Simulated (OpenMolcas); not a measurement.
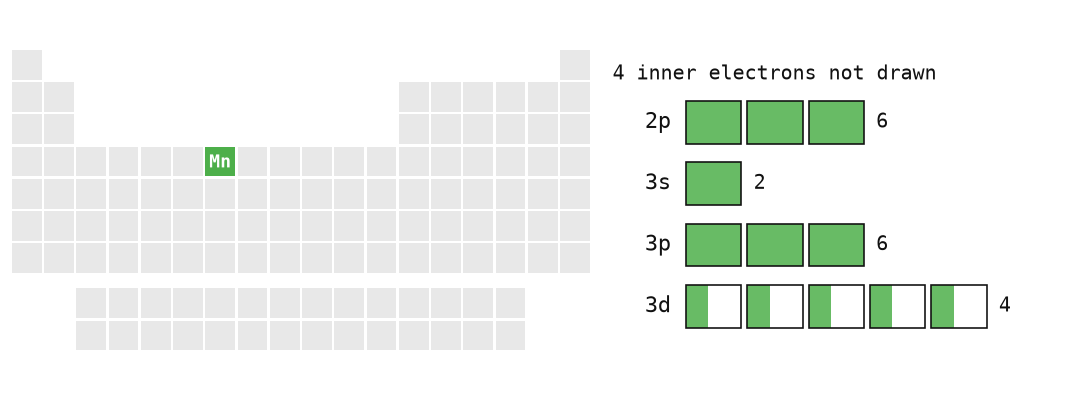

Left, the place of manganese in the periodic table; right, the outer shells of the leading configuration of the lowest level: a box for each of the 2l + 1 orbitals, shaded by the share of the shell that is filled, with the electron count at the right.

Multiconfigurational calculation: Mn³⁺ (part 1 of 2)

System: Mn³⁺, among 5 point charges of −1.2 e at 1.82 Å, square pyramid (C4v), axial distortion 0.92, whose field is part of the energies.
Method: state-averaged CASSCF, active space 4 electrons in the shell 3d, basis ANO-RCC-VDZP, DKH2 scalar Hamiltonian, spin-orbit coupling by RASSI with atomic mean-field integrals (OpenMolcas).

## The input
```
&GATEWAY
Coord
1

Mn 0.0 0.0 0.0
Basis=ANO-RCC-VDZP
Group=NoSym
NoMove
AngMom=0.0 0.0 0.0
AMFI
XField
5 Angstrom 0
1.820000 0.000000 0.000000 -1.200000
0.000000 1.820000 0.000000 -1.200000
-1.820000 0.000000 0.000000 -1.200000
0.000000 -1.820000 0.000000 -1.200000
0.000000 0.000000 1.674400 -1.200000
&SEWARD
&RASSCF
FileOrb=start.orb
Symmetry=1
Spin=5
nActEl=4 0 0
Inactive=9
Ras2=5
CIRoot=5 5 1
SDav=5
CIMx=300
Iter=120 100
PrWF=0.3
OrbListing=Nothing
MaxOrb=0
>>> COPY $Project.JobIph JOB001
&RASSCF
FileOrb=start.orb
Symmetry=1
Spin=3
nActEl=4 0 0
Inactive=9
Ras2=5
CIRoot=45 45 1
SDav=45
CIMx=300
Iter=120 100
PrWF=0.3
OrbListing=Nothing
MaxOrb=0
>>> COPY $Project.JobIph JOB002
&RASSCF
FileOrb=start.orb
Symmetry=1
Spin=1
nActEl=4 0 0
Inactive=9
Ras2=5
CIRoot=50 50 1
SDav=50
CIMx=300
Iter=120 100
PrWF=0.3
OrbListing=Nothing
MaxOrb=0
>>> COPY $Project.JobIph JOB003
&RASSI
NrOfJobIphs=3 5 45 50
1 2 3 4 5
1 2 3 4 5 6 7 8 9 10 11 12 13 14 15 16 17 18 19 20 21 22 23 24 25 26 27
28 29 30 31 32 33 34 35 36 37 38 39 40 41 42 43 44 45
1 2 3 4 5 6 7 8 9 10 11 12 13 14 15 16 17 18 19 20 21 22 23 24 25 26 27
28 29 30 31 32 33 34 35 36 37 38 39 40 41 42 43 44 45 46 47 48 49 50
IphNames
JOB001
JOB002
JOB003
EJob
SpinOrbit
DIPRint=1.0
SOCoupling=1000.0
Subsets=2
Property=9
'ANGMOM' 1 'ANGMOM' 2 'ANGMOM' 3 'MLTPL  1' 1 'MLTPL  1' 2 'MLTPL  1' 3
'AMFI' 1 'AMFI' 2 'AMFI' 3
SOProperty=3
'ANGMOM' 1 'ANGMOM' 2 'ANGMOM' 3
```

The file start.orb holds starting orbitals from an earlier step. A driver script formed the levels outside the program, from RASSI's spin-orbit matrix and the active-space energies, averaged over the components of each term or state.

Hardware: 1 thread of Arm Neoverse N1, 24 GiB of memory available, shared host.

Run as:
```bash
OMP_NUM_THREADS=1 MOLCAS_MEM=1689 MOLCAS_PROJECT=a pymolcas a.inp > a.log  # once for each step of the input, in one work folder
```

## Output (extracts)
```
--- SEWARD ---
Basis set label: MN.ANO-RCC...5S4P2D1F.

      Electronic valence basis set:
      ------------------
      Associated Effective Charge  25.000000 au
      Associated Actual Charge     25.000000 au
      Nuclear Model: Point charge

      Shell  nPrim  nBasis  Cartesian Spherical Contaminant
         s      21       5        X
         p      15       4        X
         d      10       2                 X
         f       6       1                 X
                  Relativistic Douglas-Kroll-Hess integrals:
                    - DKH order of Hamiltonian: 2
                    - DKH order of Properties : 0
                  Atomic mean-field integrals
--- RASSCF ---
Wave function specifications:
      -----------------------------

      Number of closed shell electrons          18
      Number of electrons in active shells       4
      Max number of holes in RAS1 space          0
      Max nr of electrons in RAS3 space          0
      Number of inactive orbitals                9
      Number of active orbitals                  5
      Number of secondary orbitals              20
      Spin quantum number                      2.0
      State symmetry                             1
Orbital specifications:
      -----------------------

      Symmetry species                           1
                                                 a
      Frozen orbitals                            0
      Inactive orbitals                          9
      Active orbitals                            5
      RAS1 orbitals                              0
      RAS2 orbitals                              5
      RAS3 orbitals                              0
      Secondary orbitals                        20
      Deleted orbitals                           0
      Number of basis functions                 34
      Number of CSFs                             5
      Number of root(s) required                 5
      Iter CI   SX   CI       RASSCF       Energy    max ROT     max BLB   max BLB  Level Ln srch  Step   QN
          iter iter root      energy       change     param      element    value   shift minimum  type update
 Nr of preliminary CI iterations:   1
      Total energies have been shifted. Add                -1000.00 au
        1   1    8    0  -160.55409862    0.00E+00   1.87E-01*   8  21 1 -3.38E-01*  0.00   0.00    SX    NO
        2   1    8    0  -160.71479058   -1.61E-01*  6.08E-02    9  22 1  2.29E-01*  0.28   0.00    SX    NO
        3   1    8    0  -160.73758922   -2.28E-02*  3.00E-02    8  21 1 -7.50E-02*  0.14   0.00    SX    NO
        4   1    8    0  -160.74098115   -3.39E-03* -1.51E-02    9  22 1  4.09E-02*  0.20   0.00    SX    NO
        5   1    7    0  -160.74192084   -9.40E-04* -5.27E-03    8  21 1 -1.97E-02*  0.17   0.67    QN   YES
        6   1    6    0  -160.74222825   -3.07E-04* -4.88E-04    8  21 1 -4.52E-04*  0.18   1.01    QN   YES
        7   1    5    0  -160.74222846   -2.12E-07*  1.51E-04   12  16 1  8.86E-05   0.18   0.79    QN   YES
        8   1    4    0  -160.74222849   -2.68E-08* -5.78E-06    9  12 1  1.67E-05   0.18   1.01    QN   YES
        9   1    4    0  -160.74222849   -3.61E-10   2.55E-06    9  12 1  6.10E-06   0.18   1.17    QN   YES
      Convergence after  9 iterations
       10   1    4    0  -160.74222849   -1.75E-11   2.55E-06    7  13 1 -5.51E-07   0.18   1.17    QN   YES
      Natural orbitals and occupation numbers for root  1
      sym 1:   1.000000   1.000000   1.000000   1.000000  -0.000000
      Natural orbitals and occupation numbers for root  2
      sym 1:   0.000000   1.000000   1.000000   1.000000   1.000000
      Natural orbitals and occupation numbers for root  3
      sym 1:   1.000000   1.000000  -0.000000   1.000000   1.000000
::    RASSCF root number  1 Total energy:  -1160.76002550
::    RASSCF root number  2 Total energy:  -1160.74529992
::    RASSCF root number  3 Total energy:  -1160.73921198
::    RASSCF root number  4 Total energy:  -1160.73330252
::    RASSCF root number  5 Total energy:  -1160.73330252
--- RASSCF ---
Wave function specifications:
      -----------------------------

      Number of closed shell electrons          18
      Number of electrons in active shells       4
      Max number of holes in RAS1 space          0
      Max nr of electrons in RAS3 space          0
      Number of inactive orbitals                9
      Number of active orbitals                  5
      Number of secondary orbitals              20
      Spin quantum number                      1.0
      State symmetry                             1
Orbital specifications:
      -----------------------

      Symmetry species                           1
                                                 a
      Frozen orbitals                            0
      Inactive orbitals                          9
      Active orbitals                            5
      RAS1 orbitals                              0
      RAS2 orbitals                              5
      RAS3 orbitals                              0
      Secondary orbitals                        20
      Deleted orbitals                           0
      Number of basis functions                 34
      Number of CSFs                            45
      Number of root(s) required                45
      Iter CI   SX   CI       RASSCF       Energy    max ROT     max BLB   max BLB  Level Ln srch  Step   QN
          iter iter root      energy       change     param      element    value   shift minimum  type update
 Nr of preliminary CI iterations:   1
      Total energies have been shifted. Add                -1000.00 au
        1   1    8    0  -160.57898690    0.00E+00  -1.70E-02   11  24 1 -1.78E-02*  0.17   0.00    SX    NO
        2   1    7    0  -160.58011772   -1.13E-03* -5.13E-03    7  22 1 -2.06E-02*  0.14   0.00    SX    NO
        3   1    7    0  -160.58027241   -1.55E-04* -3.45E-03    7  22 1  7.56E-03*  0.15   0.00    SX    NO
        4   1    7    0  -160.58031305   -4.06E-05* -1.72E-03    7  22 1 -4.65E-03*  0.15   0.00    SX    NO
        5   1    7    0  -160.58032446   -1.14E-05* -6.25E-04    7  22 1  2.40E-03*  0.15   0.65    QN   YES
        6   1    5    0  -160.58032918   -4.72E-06*  8.00E-06   12  25 1 -8.39E-06   0.15   1.00    QN   YES
        7   1    4    0  -160.58032918   -3.92E-10  -3.46E-06    8  21 1 -3.24E-06   0.15   1.07    QN   YES
      Convergence after  7 iterations
        8   1    4    0  -160.58032918   -1.46E-11  -3.46E-06   12  16 1  3.15E-07   0.15   1.07    QN   YES
      Natural orbitals and occupation numbers for root  1
      sym 1:   1.570214   0.964983   0.350709   0.099839   1.014254
      Natural orbitals and occupation numbers for root  2
      sym 1:   0.964983   1.570214   0.350709   0.099839   1.014254
      Natural orbitals and occupation numbers for root  3
      sym 1:   1.260136   0.985006   0.698041   0.071812   0.985006
::    RASSCF root number  1 Total energy:  -1160.65161196
::    RASSCF root number  2 Total energy:  -1160.65161196
::    RASSCF root number  3 Total energy:  -1160.64908203
::    RASSCF root number  4 Total energy:  -1160.64893830
::    RASSCF root number  5 Total energy:  -1160.64168094
::    RASSCF root number  6 Total energy:  -1160.63901755
::    RASSCF root number  7 Total energy:  -1160.63901755
::    RASSCF root number  8 Total energy:  -1160.63666686
::    RASSCF root number  9 Total energy:  -1160.63654554
::    RASSCF root number 10 Total energy:  -1160.63458033
::    RASSCF root number 11 Total energy:  -1160.63458033
::    RASSCF root number 12 Total energy:  -1160.62987061
::    RASSCF root number 13 Total energy:  -1160.62739385
::    RASSCF root number 14 Total energy:  -1160.62696927
::    RASSCF root number 15 Total energy:  -1160.62696927
::    RASSCF root number 16 Total energy:  -1160.62485132
::    RASSCF root number 17 Total energy:  -1160.62007785
::    RASSCF root number 18 Total energy:  -1160.62007785
::    RASSCF root number 19 Total energy:  -1160.61598165
::    RASSCF root number 20 Total energy:  -1160.61371327
::    RASSCF root number 21 Total energy:  -1160.61293370
::    RASSCF root number 22 Total energy:  -1160.61293370
::    RASSCF root number 23 Total energy:  -1160.61114488
::    RASSCF root number 24 Total energy:  -1160.60862714
::    RASSCF root number 25 Total energy:  -1160.60834093
::    RASSCF root number 26 Total energy:  -1160.60834093
::    RASSCF root number 27 Total energy:  -1160.60398955
::    RASSCF root number 28 Total energy:  -1160.59937021
::    RASSCF root number 29 Total energy:  -1160.59689758
::    RASSCF root number 30 Total energy:  -1160.59689758
--- RASSCF ---
Wave function specifications:
      -----------------------------

      Number of closed shell electrons          18
      Number of electrons in active shells       4
      Max number of holes in RAS1 space          0
      Max nr of electrons in RAS3 space          0
      Number of inactive orbitals                9
      Number of active orbitals                  5
      Number of secondary orbitals              20
      Spin quantum number                      0.0
      State symmetry                             1
Orbital specifications:
      -----------------------

      Symmetry species                           1
                                                 a
      Frozen orbitals                            0
      Inactive orbitals                          9
      Active orbitals                            5
      RAS1 orbitals                              0
      RAS2 orbitals                              5
      RAS3 orbitals                              0
      Secondary orbitals                        20
      Deleted orbitals                           0
      Number of basis functions                 34
      Number of CSFs                            50
      Number of root(s) required                50
      Iter CI   SX   CI       RASSCF       Energy    max ROT     max BLB   max BLB  Level Ln srch  Step   QN
          iter iter root      energy       change     param      element    value   shift minimum  type update
 Nr of preliminary CI iterations:   1
      Total energies have been shifted. Add                -1000.00 au
        1   1    7    0  -160.50005383    0.00E+00  -7.00E-03   13  27 1  7.79E-03*  0.15   0.00    SX    NO
        2   1    7    0  -160.50033586   -2.82E-04* -2.26E-03    7  22 1 -1.06E-02*  0.13   0.00    SX    NO
        3   1    7    0  -160.50037701   -4.12E-05* -1.51E-03    7  22 1  4.06E-03*  0.14   0.00    SX    NO
        4   1    7    0  -160.50038823   -1.12E-05* -7.78E-04    7  22 1 -2.51E-03*  0.14   0.00    SX    NO
        5   1    6    0  -160.50039153   -3.29E-06* -2.80E-04    7  22 1  1.33E-03*  0.14   0.65    QN   YES
        6   1    4    0  -160.50039295   -1.42E-06*  2.14E-06    9  17 1  3.94E-06   0.14   1.00    QN   YES
        7   1    3    0  -160.50039295   -6.41E-11  -7.20E-07    8  21 1 -1.32E-06   0.14   1.19    QN   YES
      Convergence after  7 iterations
        8   1    3    0  -160.50039295   -1.14E-12  -7.20E-07    7  25 1  8.59E-08   0.14   1.19    QN   YES
      Natural orbitals and occupation numbers for root  1
      sym 1:   1.284971   1.284971   0.800752   0.160100   0.469207
      Natural orbitals and occupation numbers for root  2
      sym 1:   1.032422   1.403434   0.558078   0.046709   0.959357
      Natural orbitals and occupation numbers for root  3
      sym 1:   1.403434   1.032422   0.959357   0.046709   0.558078
::    RASSCF root number  1 Total energy:  -1160.60123565
::    RASSCF root number  2 Total energy:  -1160.60082302
::    RASSCF root number  3 Total energy:  -1160.60082302
::    RASSCF root number  4 Total energy:  -1160.59909700
::    RASSCF root number  5 Total energy:  -1160.59050503
::    RASSCF root number  6 Total energy:  -1160.58904545
::    RASSCF root number  7 Total energy:  -1160.58904545
::    RASSCF root number  8 Total energy:  -1160.58710328
::    RASSCF root number  9 Total energy:  -1160.58687340
::    RASSCF root number 10 Total energy:  -1160.58459917
::    RASSCF root number 11 Total energy:  -1160.58401653
::    RASSCF root number 12 Total energy:  -1160.58401653
::    RASSCF root number 13 Total energy:  -1160.58320710
::    RASSCF root number 14 Total energy:  -1160.57747805
::    RASSCF root number 15 Total energy:  -1160.57700063
::    RASSCF root number 16 Total energy:  -1160.57524072
::    RASSCF root number 17 Total energy:  -1160.57524072
::    RASSCF root number 18 Total energy:  -1160.56866294
::    RASSCF root number 19 Total energy:  -1160.56603781
::    RASSCF root number 20 Total energy:  -1160.56471957
::    RASSCF root number 21 Total energy:  -1160.56118573
::    RASSCF root number 22 Total energy:  -1160.56118573
::    RASSCF root number 23 Total energy:  -1160.54478295
::    RASSCF root number 24 Total energy:  -1160.53900470
::    RASSCF root number 25 Total energy:  -1160.53826159
::    RASSCF root number 26 Total energy:  -1160.53246521
::    RASSCF root number 27 Total energy:  -1160.53246521
::    RASSCF root number 28 Total energy:  -1160.52824631
::    RASSCF root number 29 Total energy:  -1160.51203981
::    RASSCF root number 30 Total energy:  -1160.50987010
```

(Continued in part 2.) Outcome of the run: converged.

Time and hardware: the OpenMolcas run behind this took 36 s (wall time) on one thread of Arm Neoverse N1. The machine was shared with other jobs.
